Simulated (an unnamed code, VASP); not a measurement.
**Cross-check of SbPt between VASP and the unnamed code**

One calculation is typed for both programs; each brings its own data sets and cutoff. How far apart do they land?

Calculated with the unnamed code; plane waves, with VASP 6.6.1 beside it; relaxation of cell and atoms at PBEsol.

## 1. Starting point

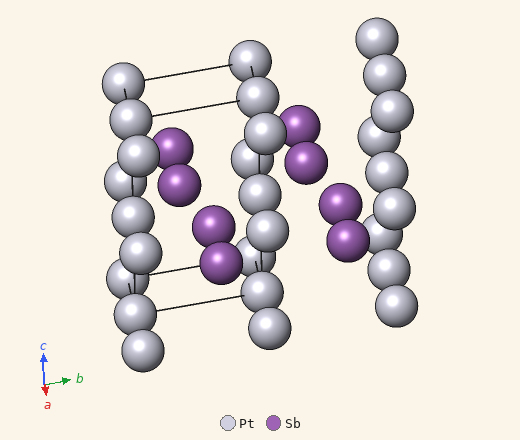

The cell as given, slightly off an axis (platinum light grey, antimony purple). 2×2×1 cells are drawn. Some periodic images of atoms are drawn too.

## 2. VASP: relaxation of cell and atoms, PBEsol

The relaxed volume is the usual yardstick between codes: its relative difference is about their pressure difference at one cell divided by the bulk modulus.

Lines of VASP's logs that name or quote its potential files are left out.

File INCAR:

```
SYSTEM = SbPt
PREC = Accurate
ENCUT = 520
EDIFF = 1E-07
NELM = 100
ISMEAR = 0
SIGMA = 0.05
LREAL = .FALSE.
ALGO = Normal
GGA = PS
NBANDS = 21
LASPH = .TRUE.
LORBIT = 11
LWAVE = .FALSE.
LCHARG = .FALSE.
KPAR = 4
IBRION = 2
NSW = 50
ISIF = 3
EDIFFG = -0.005
```

File POSCAR:

```
SbPt
1.0
    4.1260000000      0.0000000000      0.0000000000
   -2.0630000000      3.5732208160      0.0000000000
    0.0000000000      0.0000000000      5.4810000000
Pt Sb
2 2
Direct
    0.0000000000      0.0000000000      0.5000000000
    0.0000000000      0.0000000000      0.0000000000
    0.6666666667      0.3333333333      0.7500000000
    0.3333333333      0.6666666667      0.2500000000
```

File KPOINTS:

```
Automatic mesh
0
Gamma
14 14 10
0 0 0
```

PAW data sets: Pt and Sb (PBE family, release 64).

Command:

```bash
$ mpirun -np 4 vasp_std
```

Numbers of over 12 decimals in the logs are rounded to 6 here.

What it wrote:

```text
[banner, memory and clock lines left out]
running    4 mpi-ranks, on    1 nodes
 distrk:  each k-point on    1 cores,    4 groups
 distr:  one band on    1 cores,    1 groups

 POSCAR found type information on POSCAR PtSb
 POSCAR found :  2 types and       4 ions
|                                                                             |
|               ----> ADVICE to this user running VASP <----                  |
|                                                                             |
|     You enforced a specific xc type in the INCAR file but a different       |
|     [... a line on the potential file left out ...]
|     I HOPE YOU KNOW WHAT YOU ARE DOING!                                     |
|                                                                             |

 LDA part: xc-table for (Slater+PW92), standard interpolation
 POSCAR, INCAR and KPOINTS ok, starting setup
 FFT: planning ... GRIDC
 FFT: planning ... GRID_SOFT
 FFT: planning ... GRID
 WAVECAR not read
 entering main loop
       N       E                     dE             d eps       ncg     rms          rms(c)
DAV:   1     0.172637201536E+03    0.17264E+03   -0.12658E+04  6064   0.125E+03
DAV:   2    -0.173807909312E+02   -0.19002E+03   -0.17915E+03  7087   0.245E+02
DAV:   3    -0.252843707127E+02   -0.79036E+01   -0.76736E+01  7387   0.525E+01
DAV:   4    -0.253961026552E+02   -0.11173E+00   -0.11152E+00  6631   0.665E+00
DAV:   5    -0.253977914712E+02   -0.16888E-02   -0.16883E-02  7261   0.875E-01    0.139E+01
DAV:   6    -0.248663096447E+02    0.53148E+00   -0.21059E+00  6708   0.116E+01    0.694E+00
DAV:   7    -0.247607922746E+02    0.10552E+00   -0.22988E-01  6338   0.387E+00    0.365E+00
DAV:   8    -0.247306940551E+02    0.30098E-01   -0.75879E-02  6701   0.204E+00    0.320E-01
DAV:   9    -0.247303449030E+02    0.34915E-03   -0.22663E-03  6727   0.310E-01    0.197E-01
DAV:  10    -0.247302473929E+02    0.97510E-04   -0.75698E-04  6513   0.174E-01    0.416E-02
DAV:  11    -0.247302421056E+02    0.52873E-05   -0.27027E-05  7140   0.390E-02    0.197E-02
DAV:  12    -0.247302430470E+02   -0.94144E-06   -0.27876E-06  6596   0.112E-02    0.770E-03
DAV:  13    -0.247302423819E+02    0.66512E-06   -0.38734E-07  7016   0.363E-03    0.173E-03
DAV:  14    -0.247302423729E+02    0.89865E-08   -0.32002E-08  3807   0.118E-03
   1 F= -.24730242E+02 E0= -.24728885E+02  d E =-.247302E+02
[...]
2 F= -.24717060E+02 E0= -.24716030E+02  d E =0.131821E-01
[...]
3 F= -.24741875E+02 E0= -.24740537E+02  d E =-.116330E-01
[...]
4 F= -.24743609E+02 E0= -.24742298E+02  d E =-.173339E-02
 trial-energy change:   -0.001733  1 .order   -0.001721   -0.002755   -0.000687
 step:   1.1602(harm=  1.1732)  dis= 0.00000  next Energy=   -24.743718 (dE=-0.184E-02)
 bond charge predicted
       N       E                     dE             d eps       ncg     rms          rms(c)
DAV:   1    -0.247441918969E+02   -0.58302E-03   -0.24556E-02  6308   0.101E+00    0.115E-01
DAV:   2    -0.247438169834E+02    0.37491E-03   -0.57999E-04  6734   0.179E-01    0.524E-02
DAV:   3    -0.247437296141E+02    0.87369E-04   -0.14575E-04  7049   0.878E-02    0.196E-02
DAV:   4    -0.247437168771E+02    0.12737E-04   -0.28426E-05  6824   0.349E-02    0.923E-03
DAV:   5    -0.247437169734E+02   -0.96324E-07   -0.17198E-06  6536   0.821E-03    0.248E-03
DAV:   6    -0.247437169570E+02    0.16423E-07   -0.57313E-08  3469   0.171E-03
   5 F= -.24743717E+02 E0= -.24742427E+02  d E =-.184157E-02
 curvature:  -0.62 expect dE=-0.523E-06 dE for cont linesearch -0.886E-08
 trial: gam=-0.00161 g(F)=  0.151E-48 g(S)=  0.845E-06 ort =-0.688E-05 (trialstep = 0.937E+00)
 search vector abs. value=  0.876E-06
 reached required accuracy - stopping structural energy minimisation
```

OUTCAR, selected parts (step 2):

```text
ion  position               nearest neighbor table
   1  0.000  0.000  0.500-   2 2.74   2 2.74   4 2.75   3 2.75   4 2.75   3 2.75   3 2.75   4 2.75

  LATTYP: Found a hexagonal cell.
 ALAT       =     4.1260000000
 C/A-ratio  =     1.3284052351

 Subroutine GETGRP returns: Found 24 space group operations
 (whereof 12 operations were pure point group operations)

The static configuration has the point symmetry D_3d.
 The point group associated with its full space group is D_6h.

 Found    144 irreducible k-points:

   k-points           NKPTS =    144   k-points in BZ     NKDIM =    144   number of bands    NBANDS=     21

   dimension x,y,z NGX =    32 NGY =   32 NGZ =   42
   dimension x,y,z NGXF=    64 NGYF=   64 NGZF=   84

   ENCUT  =  520.0 eV  38.22 Ry    6.18 a.u.   7.67  7.67 10.19*2*pi/ulx,y,z

   NELECT =      30.0000    total number of electrons

 k-points in reciprocal lattice and weights: Automatic mesh
   0.00000000  0.00000000  0.00000000       0.001
   0.07142857  0.00000000  0.00000000       0.003
   0.14285714  0.00000000  0.00000000       0.003
   0.21428571 -0.00000000  0.00000000       0.003
   0.28571429  0.00000000  0.00000000       0.003
   0.35714286  0.00000000  0.00000000       0.003
   0.42857143 -0.00000000  0.00000000       0.003
   0.50000000  0.00000000  0.00000000       0.002
   0.07142857  0.07142857  0.00000000       0.003
[...]
0.28571429  0.28571429  0.50000000       0.003
   0.35714286  0.28571429  0.50000000       0.003

 average (electrostatic) potential at core
       1 -64.3897       2 -64.3897       3 -83.2474       4 -83.2474

 E-fermi :   9.7626

 k-point     1 :       0.0000    0.0000    0.0000
  band No.  band energies     occupation
    ...
     10       6.2552      2.00000
     11       7.7022      2.00000
     12       7.7022      2.00000
     13       9.6678      1.99267
     14       9.6678      1.99267
     15      10.5958      0.00000
     16      12.1048      0.00000
     17      12.1232      0.00000
     18      13.2996      0.00000
     19      13.2996      0.00000
    ...

 k-point     2 :       0.0714    0.0000    0.0000
  band No.  band energies     occupation
    ...
     10       6.2770      2.00000
     11       7.6919      2.00000
     12       7.7026      2.00000
     13       9.2102      2.00000
     14       9.5686      2.00000
     15      10.5526      0.00000
     16      11.8985      0.00000
     17      12.1915      0.00000
     18      13.2169      0.00000
     19      13.4351      0.00000
    ...

 k-point     3 :       0.1429    0.0000    0.0000
  band No.  band energies     occupation
    ...
     10       6.3390      2.00000
     11       7.6655      2.00000
     12       7.7037      2.00000
     13       8.3062      2.00000
     14       9.2722      2.00000
     15      10.4073      0.00000
     16      11.4698      0.00000
     17      12.3236      0.00000
     18      13.1586      0.00000
     19      13.5970      0.00000
    ...

  Total       -0.0052790     -0.0052790     -0.0037828      0.0000000      0.0000000      0.0000000
  in kB       -0.1028228     -0.1028228     -0.0736794      0.0000000      0.0000000      0.0000000
  external PRESSURE =      -0.0931083 kB  Pullay stress =       0.0000000 kB

  energy-cutoff  :      520.00
  volume of cell :       82.26
      direct lattice vectors                 reciprocal lattice vectors
     4.167376008  0.000000000 -0.000000000     0.239959149  0.138540479 -0.000000000
    -2.083688004  3.609053490 -0.000000000     0.000000000  0.277080958  0.000000000
     0.000000000  0.000000000  5.469152036     0.000000000  0.000000000  0.182843701

 POSITION                                       TOTAL-FORCE (eV/Angst)
 -----------------------------------------------------------------------------------
      0.00000      0.00000      2.73458        -0.000000      0.000000      0.000000
      0.00000      0.00000      0.00000        -0.000000      0.000000      0.000000
      2.08369      1.20302      4.10186        -0.000000     -0.000000     -0.000000
     -0.00000      2.40604      1.36729         0.000000      0.000000      0.000000
 -----------------------------------------------------------------------------------
    total drift:                                0.000000     -0.000000      0.000000

  FREE ENERGIE OF THE ION-ELECTRON SYSTEM (eV)
  ---------------------------------------------------
  free  energy   TOTEN  =       -24.7437169570 eV

  energy  without entropy=      -24.7411374818  energy(sigma->0) =      -24.74242722

 reached required accuracy - stopping structural energy minimisation

 total charge
# of ion       s       p       d       tot
------------------------------------------
    1        0.673   0.568   8.187   9.427
    2        0.673   0.568   8.187   9.427
    3        1.155   1.137   0.076   2.368
    4        1.155   1.137   0.076   2.368
--------------------------------------------------
tot          3.656   3.410  16.526  23.592

[... 3 further parts left out ...]
```

## 3. The unnamed code: relaxation of cell and atoms, PBEsol

The unnamed code runs on its default PAW (the set named soft_2) files.

The same cell, functional, mesh and smearing now go to the unnamed code, which takes its cutoff from its data sets.

File input.yaml:

```yaml
crystal:
  lattice:
    - [4.126, 0.0, 0.0]
    - [-2.063, 3.573220816, 0.0]
    - [0.0, 0.0, 5.481]
  atoms:
    - { symbol: Pt, position: [0.0, 0.0, 0.5] }
    - { symbol: Pt, position: [0.0, 0.0, 0.0] }
    - { symbol: Sb, position: [0.6666666667, 0.3333333333, 0.75] }
    - { symbol: Sb, position: [0.3333333333, 0.6666666667, 0.25] }
hamiltonian:
  xc: pbesol
  pseudopotentials: { kind: paw }
kpoints:
  mp_grid: { grid: [14, 14, 10] }
scf:
  occupations: { method: gaussian, width: 0.05 }
relax:
  f_tol: 0.01
  max_steps: 60
  cell: { stress_tol: 0.05 }
output:
  forces: true
  stress: true
```

Command:

```bash
$ dft run input.yaml --threads 4 --pin off --max-ram 9216MiB --backend cpu --events-out ev --progress --plain --runs-dir out
```

What it wrote:

```text
Engine: dft, aarch64-unknown-linux-gnu
Pseudopotentials: kind: paw
Pseudopotential: Pt, paw, valence charge 18, recommended cutoff 420 eV (normal), Pt.paw
Pseudopotential: Sb, paw, valence charge 15, recommended cutoff 420 eV (normal), Sb.paw
Functional definition: PBEsol
  exchange = pbesol_x
  correlation = pbesol_c
Crystal: 4 atoms, lattice volume = 80.807 Å³
Basis set: ecut = 420 eV, 1579 PW (Γ), exchange–correlation on 60×60×80 points (8 copies of the dense FFT grid, shifted against one another)
Bands: 40, of which v1, the nominal top of the filled ones, is band 33 counted from 1 (32 counted from 0)
Symmetry: 24 space group operations
Space group: P63/mmc (ITA 194), of the structure as read, at distance tolerance 4.3e-5 Å
k-points: 144 of 1960
Non-local potential: Pt, projectors of the file, l = 0: 3, l = 1: 2, l = 2: 2, l = 3: 1
Non-local potential: Sb, projectors of the file, l = 0: 2, l = 1: 2, l = 2: 2, l = 3: 2
PAW form: soft (Blöchl's): semilocal exchange-correlation on the pseudo side does not see the compensation charge
PAW frozen core: Pt, regenerated for the run's functional, and the local potential with it (the file was generated under x = pbe(κ = 0.804, μ = 0.219515), c = pbe(β = 0.066725))
PAW frozen core: Sb, regenerated for the run's functional, and the local potential with it (the file was generated under x = pbe(κ = 0.804, μ = 0.219515), c = pbe(β = 0.066725))
PAW one-centre angular grid: Pt, 590 points (default); XC on 64 Gauss nodes
PAW one-centre angular grid: Sb, 590 points (default); XC on 64 Gauss nodes
Initial density: superposition of atomic densities (neutral atoms: chi_scale 0, normalization atom), corrected by the library's trained network
Initial wavefunctions: pseudopotential atomic-orbital guess
Functional: x = pbesol(κ = 0.804, μ = 0.123457), c = pbesol(β = 0.046)
SCF iter   1: F=—  HF=-37585.444662 eV  |F-HF|=—  |Δ(HF+E_count)|=         —  Δρ=5.22e-3  dr2=1.56e-2  ethr=1.77e-3  ⟨swp⟩=6.5  Hψ=23009  notcnv=0  defer=6
preconditioner: auto → LDOS  [metal: Δε(μ)=0.007 eV  Ē_g=8.743 eV  σ=0.050 eV  W_gap=0.08  n_scr=22 (ndim 8)  ℏωp=22.6 eV  f_vac=0.013  D(μ)=2.20/eV (n_scr^D=20)  β→1.0]
SCF iter   2: F=—  HF=-37585.443108 eV  |F-HF|=—  |Δ(HF+E_count)|=   1.55e-3  Δρ=2.43e-3  dr2=4.15e-3  ethr=2.36e-5  ⟨swp⟩=2.0  Hψ=11753  notcnv=0  defer=307
SCF iter   3: F=—  HF=-37585.441283 eV  |F-HF|=—  |Δ(HF+E_count)|=   1.83e-3  Δρ=3.59e-4  dr2=5.62e-5  ethr=6.29e-6  ⟨swp⟩=2.0  Hψ=9841  notcnv=0  defer=307
SCF iter   4: F=—  HF=-37585.441273 eV  |F-HF|=—  |Δ(HF+E_count)|=   9.70e-6  Δρ=3.60e-5  dr2=5.60e-7  ethr=8.51e-8  ⟨swp⟩=2.0  Hψ=9192  notcnv=0  defer=307
iter 5 did not close the SCF: its close was put off for the readings that it lacked (scf_convergence_deferred on its scf_iter line)
SCF iter   5: F=-37585.441273 eV  HF=-37585.441273 eV  |F-HF|=1.17e-9  |Δ(HF+E_count)|=   1.96e-8  Δρ=6.58e-6  dr2=1.72e-8  ethr=8.49e-10  ⟨swp⟩=2.0  Hψ=9770  notcnv=0  defer=307
SCF iter   6: F=-37585.441273 eV  HF=-37585.441273 eV  |F-HF|=1.75e-10  |Δ(HF+E_count)|=   4.33e-9  Δρ=1.01e-6  dr2=7.34e-10  ethr=2.60e-11  ⟨swp⟩=2.3  Hψ=18329  notcnv=0
SCF 1 converged in 6 iterations: F = -37585.441273 eV  dr2 = 7.34e-10
  greatest PAW one-centre occupation: 1.000 electrons in one spin orbital (limit 2), on the Pt atom at site 1 (counted from 0), in its partial waves of l = 0
relax step   1: F+E_penalty+E_count = -37585.44127303 eV  Δ(F+E_penalty+E_count) = +0.000e0 eV  max|allowed force component| = 2.313e-17 eV/Å  Δτ_max = 0.0000 Å  P = +2.685 GPa  Ω = 80.807 Å³  (6 SCF iters, dr2 threshold 1.00e-7 eV, accepted)
[...]
relax step   2: F+E_penalty+E_count = -37585.41750911 eV  Δ(F+E_penalty+E_count) = +2.376e-2 eV  max|allowed force component| = 5.060e-18 eV/Å  Δτ_max = 0.0000 Å  P = -4.247 GPa  Ω = 85.139 Å³  energy of the carried Pulay correction = -1.742e-3 eV  (5 SCF iters, dr2 threshold 4.00e-7 eV, rejected (line search))
[...]
relax step   3: F+E_penalty+E_count = -37585.45619206 eV  Δ(F+E_penalty+E_count) = -1.492e-2 eV  max|allowed force component| = 1.214e-17 eV/Å  Δτ_max = 0.0000 Å  P = -0.088 GPa  Ω = 82.455 Å³  energy of the carried Pulay correction = -6.699e-4 eV  (8 SCF iters, accepted)
[...]
relax step   4: F+E_penalty+E_count = -37585.45628415 eV  Δ(F+E_penalty+E_count) = -9.209e-5 eV  max|allowed force component| = 2.486e-17 eV/Å  Δτ_max = 0.0000 Å  P = -0.034 GPa  Ω = 82.406 Å³  energy of the carried Pulay correction = -6.514e-4 eV  (4 SCF iters, dr2 threshold 6.59e-8 eV, accepted)
[...]
relax step   5: F+E_penalty+E_count = -37585.45629912 eV  Δ(F+E_penalty+E_count) = -1.498e-5 eV  max|allowed force component| = 4.048e-18 eV/Å  Δτ_max = 0.0000 Å  P = -0.001 GPa  Ω = 82.391 Å³  energy of the carried Pulay correction = -6.448e-4 eV  (3 SCF iters, dr2 threshold 1.74e-8 eV, accepted)
[...]
relax step   6: F+E_penalty+E_count = -37585.45690961 eV  Δ(F+E_penalty+E_count) = -6.105e-4 eV  max|allowed force component| = 1.330e-17 eV/Å  Δτ_max = 0.0000 Å  P = -0.008 GPa  Ω = 82.391 Å³  stress off target by 8.08e-3 GPa  SCF on the basis re-selected at this cell (its energy is not comparable with the rows above)  (4 SCF iters)
basis re-selected at this cell: Δ(F+E_penalty+E_count) = -6.105e-4 eV, ΔP = -0.007 GPa vs the last step (what re-selecting the basis moved, of the pressure what is left beyond the Pulay correction that the steps carried, after the strain that the cell walked since its last selection, with what the two solves' SCF thresholds leave and, on support functions, any second-order correction that the steps lacked; it is no m [...]
SCF converged after 4 iterations
Free energy (F): -37585.456910 eV
Harris-Foulkes:  -37585.456910 eV  (|F-HF|=6.55e-11)
Internal energy: -37585.454423 eV  (E = F + TS)
E sigma→0 (E₀):  -37585.455666 eV
Entropy (-TS):   -0.002487 eV (-0.622 meV/atom)
Fermi energy:    16.218734 eV
--- Per-component energies (eV) ---
  E_band       = -688.217392
  E_kinetic    = 1697.225483
  E_local      = -6759.133628  (includes V_loc(G=0)·N_el)
  E_nonlocal   = 1137.325181
  E_hartree    = 2807.765799
  E_xc         = -798.139207
  E_vxc        = -801.475160  (∫ρ·V_xc dr)
  E_paw        = -27636.302226  (= ΣΔE_a)
  E_vpaw       = -1577.691528  (= ΣTr[D̂ρ^β])
  E_aug_tail   = 0.000367  (compensation charges beyond the density's cutoff)
  E_ewald      = -8035.433866
  E_core_change = 1.237676  (= ΣΔE_core)
  E_smearing   = -0.002487  (= −TS)
  E_closure    = 0.000000  (closes the sum)
  Σ components = -37585.456910   (vs F -37585.456910, Δ=0.00e0)
--- Forces (eV/Å), atoms counted from 1 ---
  atom   1  Pt    -0.00000000     0.00000000     0.00000000
  atom   2  Pt    -0.00000000    -0.00000000    -0.00000000
  atom   3  Sb    -0.00000000    -0.00000000     0.00000000
  atom   4  Sb     0.00000000     0.00000000     0.00000000
  max |Σ_I F_I| component: 2.31e-18 eV/Å
--- Stress (GPa, compression-positive) ---
       -0.007698       0.000000       0.000000
        0.000000      -0.007698       0.000000
        0.000000       0.000000      -0.008080
  P = ⅓ Tr σ = -0.0078 GPa (-0.078 kbar)
--- Relaxed structure (5 steps of the walk, 4 accepted, 1 SCFs on fresh bases) ---
  F+E_penalty+E_count = -37585.45690961 eV   max|allowed force component| = 1.330e-17 eV/Å   (the final SCF, on the basis selected at the relaxed cell)
  cell:  # Å, volume = 82.3908 Å³
    - [4.169691, 0, -6.820720389764262e-19]
    - [-2.084845, 3.611058, 3.4103601948821375e-19]
    - [-9.060680672897304e-19, 0, 5.471928]
  atoms:
    - { symbol: Pt, position: [0, 0, 0.5] }
    - { symbol: Pt, position: [0, 0, 0] }
    - { symbol: Sb, position: [0.666667, 0.333333, 0.750000] }
    - { symbol: Sb, position: [0.333333, 0.666667, 0.25] }
```

Wall time 22 s (4 threads of Arm Neoverse V2, shared host); peak memory 0.65 GiB; 84 s of CPU time.

## 4. Comparison

Known differences besides the PAW data sets themselves: both relaxations stop at a tolerance, which leaves soft axes loose, and VASP keeps its plane-wave basis; the data sets hold 66 valence electrons in the unnamed code (default PAW (the set named soft_2) files) and 30 in VASP; the cutoff is 420 eV in the unnamed code and 520 eV in VASP; the unnamed code makes its cores anew for this functional, VASP keeps those of its PBE data sets; the unnamed code adds a Pulay correction to the stress that steers its cell, VASP none. Total energies have different zeros and are not compared.

Compared:

```
                                         quantity  unnamed  VASP  difference
                                      volume (Å³)   82.39  82.26     +0.16 %
edge a after relaxation, in the typed setting (Å)   4.170  4.167     +0.06 %
edge c after relaxation, in the typed setting (Å)   5.472  5.469     +0.05 %
```

The walks stopped with -0.01 GPa left in the unnamed code and -0.01 GPa in VASP; each walk ends within a tolerance, so the volume difference is uncertain by about these residues over the bulk modulus, most in soft cells.

## 5. Summary of results

| Quantity | Value |
| --- | --- |
| difference in volume (relaxation of cell and atoms, PBEsol) | 0.16 % |

**Reading.** The difference in volume is 0.16 % (relaxation of cell and atoms, PBEsol), within the 1.2 % picked in this series as the mark of a large difference, as far as the stopping tolerances let one tell. How closely two codes agree says nothing of how well the functional describes the real material.

[Lines on the potential files, build, host, timing and source positions are cut from VASP's logs without a mark.]

[Logs are printed without paths, hosts, clocks, repeated set-up lines and the standing remarks that a program may print on its own settings, such as how far it seeks lower states.]

[Hosts, paths, dates, database ids (printed as entryN), source tags and the programs' standing remarks are cut or masked in the printed files.]
